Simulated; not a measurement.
# CH5AlCl2: geometry relaxation

- system: CH5AlCl2
- method: RKS PBE0-D4/def2-SVP

The input holds or restrains some coordinates.

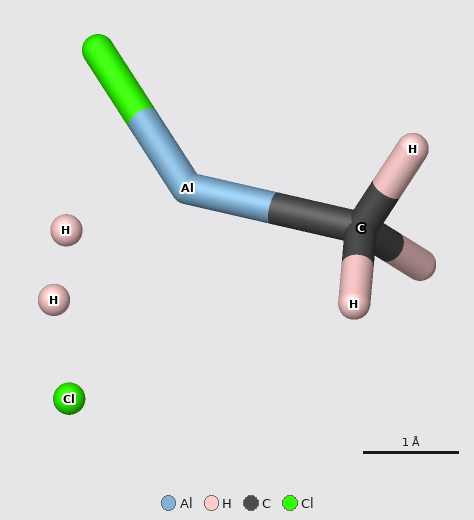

The structure as given in the input (stick view, seen at a tilt). Sticks mark near contacts. Bond lengths as drawn: Al–C 1.97 Å, Al–Cl 2.01 Å and C–H 1.09 Å.

Summary:

| quantity | value |
| --- | --- |
| outcome | converged under the restraints of the input |
| total energy | −32739.6374 eV |
| mean-field energy | −32739.4628 eV |
| dispersion energy | −0.1746 eV |
| SCF solution under orbital rotations | stable |
| largest force (length of the vector) at the end, held atoms and coordinates included | 2.181 eV/Å |
| dipole moment | 2.99 D |
| hardware | 4 threads of Arm Neoverse V2, 23 GiB of memory available, shared host |
| wall time | 8.5 s (CPU time 29 s) |
| peak memory | 0.19 GiB |

Input file:
```yaml
crystal:
  periodic: [false, false, false]
  atoms:
    - {symbol: Al, position_ang: [-0.450800, 0.321700, 0.491900]}
    - {symbol: H, position_ang: [1.305900, 0.405400, 1.452700]}
    - {symbol: C, position_ang: [-0.100300, 0.151400, -1.439200]}
    - {symbol: Cl, position_ang: [-1.720300, 1.318400, 1.696400]}
    - {symbol: H, position_ang: [0.989200, -0.503200, 1.637600]}
    - {symbol: Cl, position_ang: [0.009600, -1.964100, 1.644900]}
    - {symbol: H, position_ang: [0.869900, -0.337300, -1.555900]}
    - {symbol: H, position_ang: [-0.067500, 1.093300, -1.989100]}
    - {symbol: H, position_ang: [-0.835800, -0.485600, -1.939400]}
basis:
  gaussian: {orbitals: def2-SVP}
hamiltonian: {xc: pbe0, dispersion: d4}
relax: {f_tol: 0.04, max_steps: 150, escape_saddle: false, constraints: [{distance: [0, 5]}, {distance: [1, 4]}, {distance: [0, 1]}, {distance: [4, 5]}]}
```

Launched with:
```bash
dft run in.yaml --threads 4 --pin off --events-out ev --progress --plain --max-ram 9574MiB
```

Output:
```
Functional definition: PBE0
  name "PBE0"
  cite "Adamo & Barone, J. Chem. Phys. 110, 6158 (1999) doi:10.1063/1.478522"
  cite "Perdew, Burke & Ernzerhof, Phys. Rev. Lett. 77, 3865 (1996) doi:10.1103/PhysRevLett.77.3865"
  parent pbe
  parameter a = 0.25
  parameter kappa = 0.804
  parameter beta = 0.06672455060314922
  exchange = (1 - a)*pbe_x(kappa = kappa, mu = beta*pi^2/3) + a*exact_x
  correlation = pbe_c(beta = beta)
948 factors; integrals over basis functions are off by at most 3.7e-4 eV
mean field evaluation 1: about -32734.4768 eV, gradient 4.4e1 eV
mean field evaluation 2: about -32732.2835 eV, gradient 4.9e1 eV
mean field evaluation 4: about -32739.3251 eV, gradient 1.2e0 eV
mean field evaluation 8: about -32739.3393 eV, gradient 1.4e-2 eV
mean field -32739.33928123 eV, -1203.1485270639 hartree, gradient 6.7e-6 eV, S^2 0.000000; 0 other end points of the search recorded, 0 dependent functions left out
the calculation of the forces begins
reference -32739.33930986 eV, -1203.1485281162 hartree; 29, 29 occupied and 64, 64 virtual orbitals, 948 factors
relax step   1: F+E_penalty+E_count = -32739.51629097 eV  Δ(F+E_penalty+E_count) = +0.000e0 eV  max|allowed force component| = 1.491e0 eV/Å  Δτ_max = 0.0000 Å  (26 SCF iters, accepted)
  distance Al 0 - Cl 5 held at 2.601203 Å   reaction = +2.0352e0 eV/Å
  distance H 1 - H 4 held at 0.979817 Å   reaction = +8.8289e-1 eV/Å
  distance Al 0 - H 1 held at 2.004030 Å   reaction = +6.7080e-1 eV/Å
  distance H 4 - Cl 5 held at 1.758948 Å   reaction = -5.5280e-1 eV/Å
these checks for a lower state are left out or cut short: starts, cluster_reference, orbital_swaps, neighbouring_geometries, increment
948 factors; integrals over basis functions are off by at most 3.7e-4 eV
mean field evaluation 16: about -32739.3613 eV, gradient 6.6e0 eV
mean field -32739.44714989 eV, -1203.1524911642 hartree, gradient 1.5e-5 eV, S^2 0.000000; 0 other end points of the search recorded, 0 dependent functions left out
the calculation of the forces begins
reference -32739.44717829 eV, -1203.1524922080 hartree; 29, 29 occupied and 64, 64 virtual orbitals, 948 factors
relax step   2: F+E_penalty+E_count = -32739.62182276 eV  Δ(F+E_penalty+E_count) = -1.055e-1 eV  max|allowed force component| = 2.408e-1 eV/Å  Δτ_max = 0.1389 Å  (28 SCF iters, accepted)
  distance Al 0 - Cl 5 held at 2.601203 Å   reaction = +1.8012e0 eV/Å
  distance H 1 - H 4 held at 0.979817 Å   reaction = +1.0161e0 eV/Å
  distance Al 0 - H 1 held at 2.004030 Å   reaction = +6.1003e-1 eV/Å
  distance H 4 - Cl 5 held at 1.758948 Å   reaction = -4.9623e-1 eV/Å
these checks for a lower state are left out or cut short: starts, cluster_reference, orbital_swaps, neighbouring_geometries, increment
948 factors; integrals over basis functions are off by at most 3.7e-4 eV
mean field -32739.45860165 eV, -1203.1529120086 hartree, gradient 9.7e-6 eV, S^2 0.000000; 0 other end points of the search recorded, 0 dependent functions left out
the calculation of the forces begins
reference -32739.45863003 eV, -1203.1529130516 hartree; 29, 29 occupied and 64, 64 virtual orbitals, 948 factors
relax step   3: F+E_penalty+E_count = -32739.63323357 eV  Δ(F+E_penalty+E_count) = -1.141e-2 eV  max|allowed force component| = 8.590e-2 eV/Å  Δτ_max = 0.0564 Å  (28 SCF iters, accepted)
  distance Al 0 - Cl 5 held at 2.601203 Å   reaction = +1.8411e0 eV/Å
  distance H 1 - H 4 held at 0.979817 Å   reaction = +1.0066e0 eV/Å
  distance Al 0 - H 1 held at 2.004030 Å   reaction = +6.2328e-1 eV/Å
  distance H 4 - Cl 5 held at 1.758948 Å   reaction = -5.1036e-1 eV/Å
these checks for a lower state are left out or cut short: starts, cluster_reference, orbital_swaps, neighbouring_geometries, increment
948 factors; integrals over basis functions are off by at most 3.5e-4 eV
mean field evaluation 32: about -32739.4496 eV, gradient 8.6e-2 eV
mean field -32739.44965249 eV, -1203.1525831330 hartree, gradient 9.2e-6 eV, S^2 0.000000; 0 other end points of the search recorded, 0 dependent functions left out
the calculation of the forces begins
reference -32739.44968082 eV, -1203.1525841742 hartree; 29, 29 occupied and 64, 64 virtual orbitals, 948 factors
relax step   4: F+E_penalty+E_count = -32739.62412809 eV  Δ(F+E_penalty+E_count) = +9.105e-3 eV  max|allowed force component| = 2.191e-1 eV/Å  Δτ_max = 0.1028 Å  (26 SCF iters, rejected (line search))
  distance Al 0 - Cl 5 held at 2.601203 Å   reaction = +1.9619e0 eV/Å
  distance H 1 - H 4 held at 0.979817 Å   reaction = +9.6951e-1 eV/Å
  distance Al 0 - H 1 held at 2.004030 Å   reaction = +6.9303e-1 eV/Å
  distance H 4 - Cl 5 held at 1.758948 Å   reaction = -5.7608e-1 eV/Å
these checks for a lower state are left out or cut short: starts, cluster_reference, orbital_swaps, neighbouring_geometries, increment
948 factors; integrals over basis functions are off by at most 3.7e-4 eV
mean field -32739.46179256 eV, -1203.1530292725 hartree, gradient 9.6e-6 eV, S^2 0.000000; 0 other end points of the search recorded, 0 dependent functions left out
the calculation of the forces begins
reference -32739.46182090 eV, -1203.1530303140 hartree; 29, 29 occupied and 64, 64 virtual orbitals, 948 factors
relax step   5: F+E_penalty+E_count = -32739.63642684 eV  Δ(F+E_penalty+E_count) = -3.193e-3 eV  max|allowed force component| = 4.269e-2 eV/Å  Δτ_max = 0.0514 Å  (27 SCF iters, accepted)
  distance Al 0 - Cl 5 held at 2.601203 Å   reaction = +1.8721e0 eV/Å
  distance H 1 - H 4 held at 0.979817 Å   reaction = +9.9279e-1 eV/Å
  distance Al 0 - H 1 held at 2.004030 Å   reaction = +6.2910e-1 eV/Å
  distance H 4 - Cl 5 held at 1.758948 Å   reaction = -5.1656e-1 eV/Å
these checks for a lower state are left out or cut short: starts, cluster_reference, orbital_swaps, neighbouring_geometries, increment
948 factors; integrals over basis functions are off by at most 3.5e-4 eV
mean field -32739.45517963 eV, -1203.1527862518 hartree, gradient 9.9e-6 eV, S^2 0.000000; 0 other end points of the search recorded, 0 dependent functions left out
the calculation of the forces begins
reference -32739.45520792 eV, -1203.1527872914 hartree; 29, 29 occupied and 64, 64 virtual orbitals, 948 factors
relax step   6: F+E_penalty+E_count = -32739.62987544 eV  Δ(F+E_penalty+E_count) = +6.551e-3 eV  max|allowed force component| = 2.579e-1 eV/Å  Δτ_max = 0.0472 Å  (27 SCF iters, rejected (line search))
  distance Al 0 - Cl 5 held at 2.601203 Å   reaction = +1.9426e0 eV/Å
  distance H 1 - H 4 held at 0.979817 Å   reaction = +1.0092e0 eV/Å
  distance Al 0 - H 1 held at 2.004030 Å   reaction = +7.1137e-1 eV/Å
  distance H 4 - Cl 5 held at 1.758948 Å   reaction = -6.0092e-1 eV/Å
these checks for a lower state are left out or cut short: starts, cluster_reference, orbital_swaps, neighbouring_geometries, increment
948 factors; integrals over basis functions are off by at most 3.7e-4 eV
mean field -32739.46279313 eV, -1203.1530660427 hartree, gradient 9.7e-6 eV, S^2 0.000000; 0 other end points of the search recorded, 0 dependent functions left out
the calculation of the forces begins
reference -32739.46282148 eV, -1203.1530670846 hartree; 29, 29 occupied and 64, 64 virtual orbitals, 948 factors
relax step   7: F+E_penalty+E_count = -32739.63737660 eV  Δ(F+E_penalty+E_count) = -9.498e-4 eV  max|allowed force component| = 7.274e-3 eV/Å  Δτ_max = 0.0236 Å  (28 SCF iters, accepted)
  distance Al 0 - Cl 5 held at 2.601203 Å   reaction = +1.8866e0 eV/Å
  distance H 1 - H 4 held at 0.979817 Å   reaction = +9.9157e-1 eV/Å
  distance Al 0 - H 1 held at 2.004030 Å   reaction = +6.3912e-1 eV/Å
  distance H 4 - Cl 5 held at 1.758948 Å   reaction = -5.2867e-1 eV/Å
948 factors; integrals over basis functions are off by at most 3.7e-4 eV
mean field evaluation 64: about -32739.4515 eV, gradient 2.7e-1 eV
```

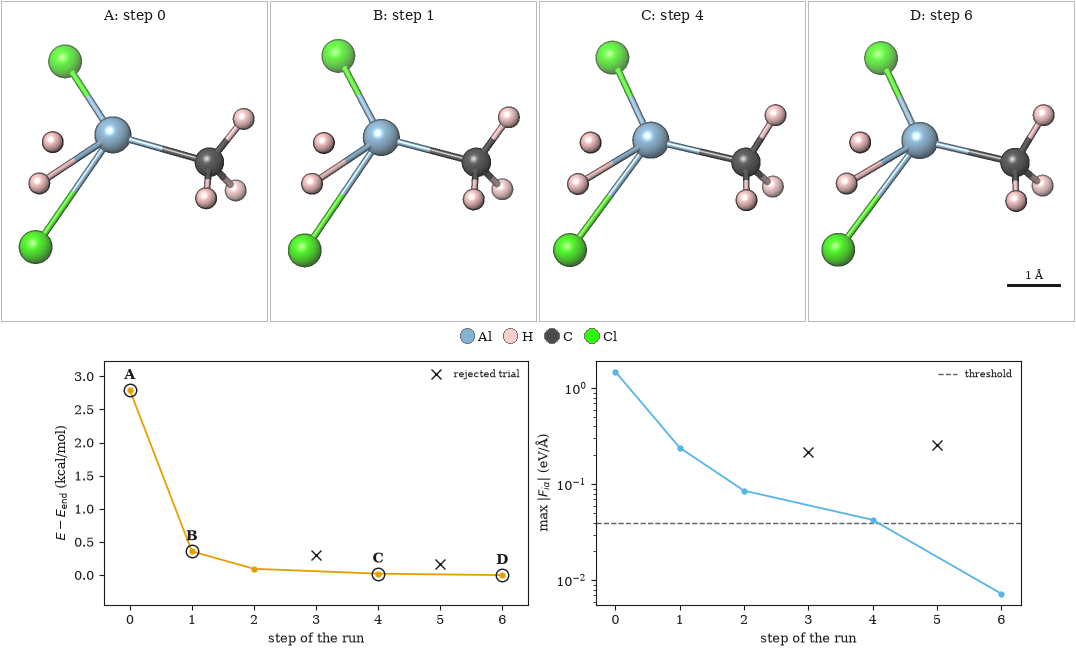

Frames of the restrained relaxation (ball-and-stick view, seen at a tilt) above the curves, on which the letters mark them (the first geometry is step 0 here and step 1 in the log).

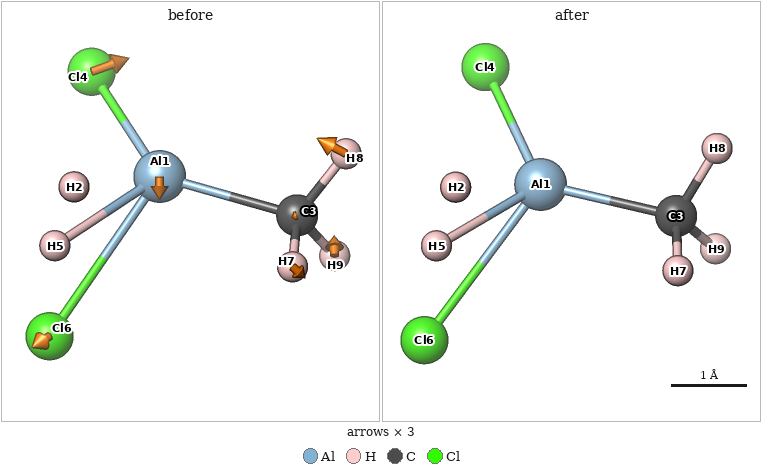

Before (left) and after (right) the restrained relaxation, at one scale (ball-and-stick view, seen at a tilt). The orange arrows give the displacements, magnified 3 times. The largest move after the best rigid fit is that of Cl4, 0.19 Å. By element the largest moves are Cl 0.19 Å, H 0.15 Å, Al 0.11 Å, C 0.03 Å. Among the contacts that change: Al1–Cl4 2.014 → 2.089 Å, Al1–C3 1.970 → 1.922 Å, Al1–H5 2.017 → 1.969 Å, C3–H7 1.093 → 1.100 Å. Among the angles that change: C3–Al1–Cl4 137.8° → 129.6°, Cl4–Al1–Cl6 106.3° → 111.8°, C3–Al1–Cl6 109.1° → 113.4°. The energy falls by 2.79 kcal/mol in 6 geometry steps. The largest force component goes from 1.5 to 0.0073 eV/Å. The line search rejected the trial steps at points 3, 5 (counted from 0) and went back. (Atoms are counted from 1 in the order of the input.)

```
mean field -32739.46279313 eV, -1203.1530660427 hartree, gradient 9.7e-6 eV, S^2 0.000000; 1 other end points of the search recorded, 0 dependent functions left out
the calculation of the forces begins
reference -32739.46282148 eV, -1203.1530670846 hartree; 29, 29 occupied and 64, 64 virtual orbitals, 948 factors
Total energy: -32739.63740495 eV, -1203.1594829087 hartree
Atom 0 at    -0.428242     0.217968     0.477491 Å, force     0.937175    -1.559526     1.203442 eV/Å
Atom 1 at     1.318173     0.403856     1.442695 Å, force    -0.880419    -0.977558    -0.120904 eV/Å
Atom 2 at    -0.094775     0.141116    -1.414126 Å, force    -0.000168    -0.000553    -0.007274 eV/Å
Atom 3 at    -1.789754     1.391067     1.541890 Å, force    -0.002087    -0.000111     0.002862 eV/Å
Atom 4 at     0.997997    -0.503437     1.628025 Å, force     0.592937     1.373016    -0.209300 eV/Å
Atom 5 at     0.096463    -2.011527     1.710494 Å, force    -0.650010     1.163175    -0.866722 eV/Å
Atom 6 at     0.850306    -0.383767    -1.619378 Å, force    -0.000177     0.000042    -0.004541 eV/Å
Atom 7 at    -0.043887     1.151858    -1.848372 Å, force     0.002251    -0.003939     0.000828 eV/Å
Atom 8 at    -0.906380    -0.407135    -1.918820 Å, force     0.000498     0.005455     0.001610 eV/Å
Dipole moment:     0.160458     0.340299    -0.495583 e Å
```

Trajectory as extended XYZ (Å, eV, eV/Å), 7 frames, from step=1 to step=7:
```
9
Properties=species:S:1:pos:R:3:forces:R:3 step=1 energy=-32739.51629
Al   -0.4508    0.3217    0.4919    1.9315  -2.6313  -0.2677
H     1.3059    0.4054    1.4527   -0.7699  -0.8741  -0.1112
C    -0.1003    0.1514   -1.4392   -0.1071   0.1238   0.6851
Cl   -1.7203    1.3184    1.6964   -0.9755   0.8970   0.7547
H     0.9892   -0.5032    1.6376    0.3909   1.3152  -0.3311
Cl    0.0096   -1.9641    1.6449   -0.4907   1.1135  -0.7709
H     0.8699   -0.3373   -1.5559    0.3002  -0.1420   0.0132
H    -0.0675    1.0933   -1.9891   -0.0042   0.3771  -0.0299
H    -0.8358   -0.4856   -1.9394   -0.2752  -0.1792   0.0577
9
Properties=species:S:1:pos:R:3:forces:R:3 step=2 energy=-32739.62182
Al   -0.4594    0.2679    0.4977    0.9246  -1.5450   0.8885
H     1.3209    0.3993    1.4085   -0.9815  -0.9487  -0.1098
C    -0.0873    0.1448   -1.4021   -0.0949   0.0333   0.2408
Cl   -1.7935    1.4199    1.6362    0.1234  -0.0960  -0.1380
H     0.9722   -0.5025    1.5671    0.7318   1.3243  -0.1123
Cl    0.0742   -2.0138    1.6271   -0.6763   1.2146  -0.7709
H     0.8817   -0.3593   -1.5326    0.0254  -0.0202  -0.0095
H    -0.0526    1.1178   -1.9130   -0.0205   0.0508   0.0384
H    -0.8563   -0.4740   -1.8890   -0.0320  -0.0131  -0.0272
9
Properties=species:S:1:pos:R:3:forces:R:3 step=3 energy=-32739.63323
Al   -0.4326    0.2364    0.4759    0.8424  -1.4846   1.2223
H     1.3079    0.4038    1.4551   -0.8553  -0.9977  -0.1980
C    -0.0964    0.1480   -1.4187    0.0236  -0.0450   0.0678
Cl   -1.7705    1.4053    1.5868    0.0599  -0.0573  -0.0859
H     0.9922   -0.5111    1.6074    0.5819   1.3926  -0.1279
Cl    0.0790   -2.0128    1.6783   -0.6343   1.1691  -0.8662
H     0.8678   -0.3600   -1.5806   -0.0252   0.0198  -0.0538
H    -0.0659    1.1404   -1.8950   -0.0051  -0.0159   0.0441
H    -0.8816   -0.4500   -1.9093    0.0122   0.0190  -0.0023
9
Properties=species:S:1:pos:R:3:forces:R:3 step=4 energy=-32739.62413 accepted=F
Al   -0.4376    0.2222    0.4814    1.1170  -1.7139   1.1797
H     1.3136    0.4004    1.4394   -0.8801  -0.9792  -0.1026
C    -0.0775    0.1228   -1.4060   -0.0765   0.1239  -0.0977
Cl   -1.7851    1.4113    1.5447   -0.0050  -0.0037  -0.0387
H     0.9924   -0.5065    1.6251    0.5911   1.3855  -0.2057
Cl    0.0816   -2.0086    1.7143   -0.6583   1.1557  -0.8402
H     0.8711   -0.3637   -1.6833   -0.0233   0.0115   0.2191
H    -0.0706    1.1490   -1.8063   -0.0060   0.0089  -0.0977
H    -0.8879   -0.4270   -1.9093   -0.0589   0.0114  -0.0162
9
Properties=species:S:1:pos:R:3:forces:R:3 step=5 energy=-32739.63643
Al   -0.4231    0.2247    0.4788    0.8901  -1.5464   1.1951
H     1.3197    0.3990    1.4527   -0.8774  -0.9773  -0.1572
C    -0.0972    0.1456   -1.4131    0.0427  -0.0335   0.0076
Cl   -1.7852    1.4024    1.5376    0.0029  -0.0029   0.0176
H     0.9991   -0.5112    1.6222    0.5888   1.3718  -0.1687
Cl    0.0907   -2.0156    1.6968   -0.6390   1.1765  -0.8620
H     0.8570   -0.3687   -1.6053   -0.0124   0.0126  -0.0389
H    -0.0624    1.1503   -1.8625    0.0026  -0.0091   0.0117
H    -0.8987   -0.4263   -1.9074    0.0017   0.0083  -0.0052
9
Properties=species:S:1:pos:R:3:forces:R:3 step=6 energy=-32739.62987 accepted=F
Al   -0.4577    0.2062    0.4764    1.1541  -1.5820   1.2637
H     1.3001    0.4118    1.4167   -0.8690  -1.0253  -0.0519
C    -0.0813    0.1307   -1.4042   -0.2579   0.0390  -0.2157
Cl   -1.7782    1.4003    1.5657   -0.0498  -0.0092  -0.0340
H     0.9874   -0.4948    1.6177    0.6217   1.4418  -0.2515
Cl    0.1016   -2.0113    1.7159   -0.7166   1.1268  -0.8606
H     0.8588   -0.3872   -1.6389    0.0495  -0.0399   0.1161
H    -0.0342    1.1483   -1.8247   -0.0009  -0.0027   0.0010
H    -0.8967   -0.4039   -1.9246    0.0690   0.0515   0.0328
9
Properties=species:S:1:pos:R:3:forces:R:3 step=7 energy=-32739.63738
Al   -0.4282    0.2180    0.4775    0.9372  -1.5595   1.2034
H     1.3182    0.4039    1.4427   -0.8804  -0.9776  -0.1209
C    -0.0948    0.1411   -1.4141   -0.0002  -0.0006  -0.0073
Cl   -1.7898    1.3911    1.5419   -0.0021  -0.0001   0.0029
H     0.9980   -0.5034    1.6280    0.5929   1.3730  -0.2093
Cl    0.0965   -2.0115    1.7105   -0.6500   1.1632  -0.8667
H     0.8503   -0.3838   -1.6194   -0.0002   0.0000  -0.0045
H    -0.0439    1.1519   -1.8484    0.0023  -0.0039   0.0008
H    -0.9064   -0.4071   -1.9188    0.0005   0.0055   0.0016
```
